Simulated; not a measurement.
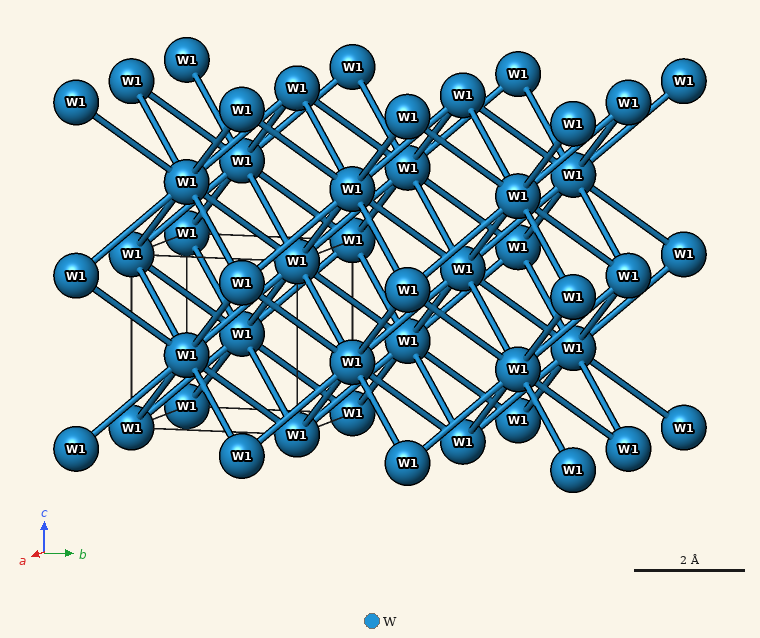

**Figure 1.** The input geometry (ball-and-stick view of the cell 2 times as large as that of the calculation, set on its symmetry axes, repeated 2 × 3 × 2, seen slightly off an axis; atoms are numbered from 1 in the order of the input). Near neighbours in the crystal (not all of them lie inside the picture): W has 8 W at 2.76 Å.

Single-point calculation of W

The run: single-point calculation of W (1 atom in the cell). Method and program: DFT, PBE, plane waves, PAW, no spin polarisation.

The structure derives from a Materials Project entry. Figures and captions count atoms from 1; the log counts them from 0 in places.

## Input
```yaml
crystal:
  lattice:
    - [-1.591781577, 1.591781577, 1.591781577]
    - [1.591781577, -1.591781577, 1.591781577]
    - [1.591781577, 1.591781577, -1.591781577]
  atoms:
    - { symbol: W, position: [0.0, 0.0, 0.0] }
basis:
  ecutwfc: "350 eV"
kpoints:
  mp_grid: { grid: [18, 18, 18] }
hamiltonian:
  xc: pbe
scf:
  occupations: { method: gaussian, width: 0.1 }
output:
  forces: true
  eigenvalues: true
  stress: true
accuracy: low
```

Launched with:
```bash
dft run input.yaml --threads 4 --pin off --max-ram 8192MiB --backend cpu --events-out ev --progress --plain --runs-dir out
```

## What the program printed
```
Warning: basis.ecutwfc = 350 eV is below the records' recommended 420 eV, and the density's cutoff is lower with it unless basis.ecutrho_ratio is high enough to keep the records' density cutoff: compare with a run at a higher cutoff
Engine: dft, aarch64-unknown-linux-gnu
Pseudopotentials: kind: paw
Pseudopotential: W, paw, valence charge 14, recommended cutoff 420 eV (normal), W.paw
Functional definition: PBE
  parameter kappa = 0.804
  parameter beta = 0.06672455060314922
  exchange = pbe_x(kappa = kappa, mu = beta*pi^2/3)
  correlation = pbe_c(beta = beta)
Crystal: 1 atoms, lattice volume = 16.133 Å³
Basis set: ecut = 350 eV, 225 PW (Γ), exchange–correlation on 36×36×36 points (8 copies of the dense FFT grid, shifted against one another)
Bands: 11, of which v1, the nominal top of the filled ones, is band 7 counted from 1 (6 counted from 0)
Symmetry: 48 space group operations
Space group: Im-3m (ITA 229), of the structure as read, at distance tolerance 2.5e-5 Å
k-points: 195 of 5832
Non-local potential: W, projectors of the file, l = 0: 3, l = 1: 2, l = 2: 2, l = 3: 1
PAW form: soft (Blöchl's): semilocal exchange-correlation on the pseudo side does not see the compensation charge
PAW one-centre angular grid: W, 590 points (default); XC on 64 Gauss nodes
Initial density: superposition of atomic densities (neutral atoms: chi_scale 0, normalization atom), corrected by the library's trained network
Initial wavefunctions: pseudopotential atomic-orbital guess
Functional: x = pbe(κ = 0.804, μ = 0.2195149727645171), c = pbe(β = 0.06672455060314922)
SCF iter   1: F=—  HF=-10384.817415 eV  |F-HF|=—  |Δ(HF+E_count)|=         —  Δρ=1.65e-3  dr2=1.73e-4  ethr=1.77e-3  ⟨swp⟩=5.0  Hψ=11283  notcnv=0
preconditioner: auto → none  [metal: Δε(μ)=0.020 eV  Ē_g=8.893 eV  σ=0.100 eV  W_gap=0.11  n_scr=0 (ndim 8)  ℏωp=22.6 eV  f_vac=0.000  D(μ)=0.71/eV (n_scr^D=12)]
SCF iter   2: F=—  HF=-10384.817089 eV  |F-HF|=—  |Δ(HF+E_count)|=   3.25e-4  Δρ=8.11e-4  dr2=2.95e-5  ethr=1.23e-6  ⟨swp⟩=2.6  Hψ=4921  notcnv=0
SCF iter   3: F=—  HF=-10384.817128 eV  |F-HF|=—  |Δ(HF+E_count)|=   3.82e-5  Δρ=1.38e-4  dr2=1.46e-6  ethr=2.11e-7  ⟨swp⟩=2.0  Hψ=3277  notcnv=0
SCF iter   4: F=—  HF=-10384.817128 eV  |F-HF|=—  |Δ(HF+E_count)|=   5.39e-7  Δρ=8.50e-5  dr2=8.95e-7  ethr=1.05e-8  ⟨swp⟩=2.0  Hψ=3506  notcnv=0
SCF iter   5: F=—  HF=-10384.817128 eV  |F-HF|=—  |Δ(HF+E_count)|=   3.33e-7  Δρ=3.27e-5  dr2=1.32e-7  ethr=6.39e-9  ⟨swp⟩=2.7  Hψ=3343  notcnv=0
SCF iter   6: F=-10384.817128 eV  HF=-10384.817128 eV  |F-HF|=3.90e-9  |Δ(HF+E_count)|=   5.44e-8  Δρ=6.32e-6  dr2=4.97e-9  ethr=7.14e-10  ⟨swp⟩=4.2  Hψ=6489  notcnv=0
SCF 1 converged in 6 iterations: F = -10384.817128 eV  dr2 = 4.97e-9
  greatest PAW one-centre occupation: 1.000 electrons in one spin orbital (limit 2), on the W atom at site 0 (counted from 0), in its partial waves of l = 0
```

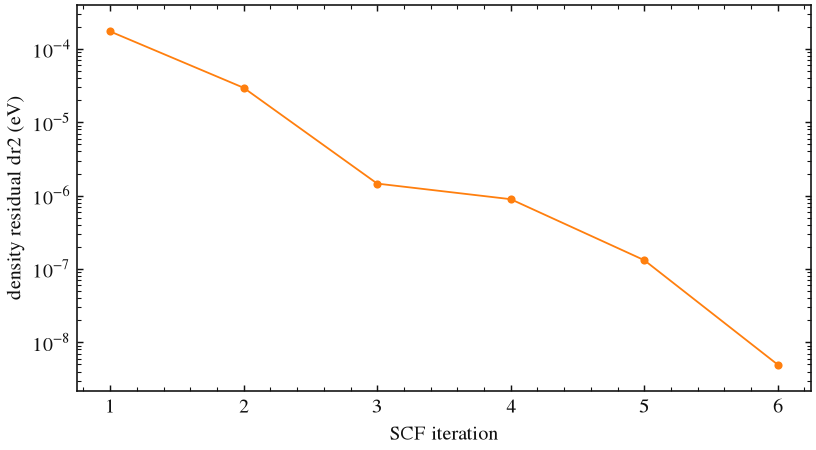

**Figure 2.** Convergence of the self-consistent field: density residual dr2 against the SCF iteration. The residual falls at every step.

```
SCF converged after 6 iterations
Free energy (F): -10384.817128 eV
Harris-Foulkes:  -10384.817128 eV  (|F-HF|=3.90e-9)
Internal energy: -10384.813582 eV  (E = F + TS)
E sigma→0 (E₀):  -10384.815355 eV
Entropy (-TS):   -0.003546 eV (-3.546 meV/atom)
Fermi energy:    22.176193 eV
--- Per-component energies (eV) ---
  E_band       = -87.383393
  E_kinetic    = 449.522469
  E_local      = -610.820868  (includes V_loc(G=0)·N_el)
  E_nonlocal   = 0.285430
  E_hartree    = 218.571373
  E_xc         = -266.833792
  E_vxc        = -238.648297  (∫ρ·V_xc dr)
  E_paw        = -8562.389609  (= ΣΔE_a)
  E_vpaw       = -124.862702  (= ΣTr[D̂ρ^β])
  E_aug_tail   = -0.000186  (compensation charges beyond the density's cutoff)
  E_ewald      = -1613.148399
  E_smearing   = -0.003546  (= −TS)
  E_closure    = 0.000000  (closes the sum)
  Σ components = -10384.817128   (vs F -10384.817128, Δ=0.00e0)
--- Forces (eV/Å), atoms counted from 1 ---
  atom   1  W      0.00000000    -0.00000000     0.00000000
  max |Σ_I F_I| component: 5.26e-31 eV/Å
--- Stress (GPa, compression-positive) ---
        0.033165      -0.000000       0.000000
        0.000000       0.033165      -0.000000
       -0.000000      -0.000000       0.033165
  P = ⅓ Tr σ = 0.0332 GPa (0.332 kbar)
--- Band table (eV; the first three rows and the last of 195) ---
  k-point 0: bands = ["-51.9467", "-15.5732", "-15.5732", "-15.5732", "12.6446", "20.9697", "20.9697", "20.9697", "24.3882", "24.3882", "36.6494"]
  k-point 1: bands = ["-51.9430", "-15.6129", "-15.5856", "-15.5733", "12.7914", "20.8809", "20.9506", "21.1113", "24.2453", "24.3897", "36.7734"]
  k-point 2: bands = ["-51.9322", "-15.7260", "-15.6212", "-15.5739", "13.2161", "20.6352", "20.8667", "21.5317", "23.9381", "24.4011", "37.0833"]
  k-point 194: bands = ["-51.7287", "-16.4290", "-16.4290", "-16.4290", "16.4787", "16.4787", "27.2130", "27.2130", "27.2130", "30.2851", "30.2851"]
```

## Key numbers

```csv
quantity,value
outcome,converged
space group (tolerance 0.01 Å),Im-3m (229)
electrons treated,14
free energy,−10384.8171 eV
Fermi energy,22.176 eV
gap on the k-point mesh,none (metallic)
pressure,0.03 GPa
largest force (length of the vector),under 0.001 eV/Å
hardware,"4 threads of Arm Neoverse V1, 24 GiB of memory available, shared host"
wall time,0.61 s (CPU time 1.9 s)
peak memory,0.28 GiB
```

## Remarks

Settings chosen away from the usual ones: accuracy set to low; basis.ecutwfc set to 350 eV (from 420). These settings are looser than, or depart from, a standard set-up, so the numbers are not reference values for this system. Warnings of the run: the cutoff is below the recommended one. The input asks for low accuracy. Spin–orbit coupling is left out, which matters for W.
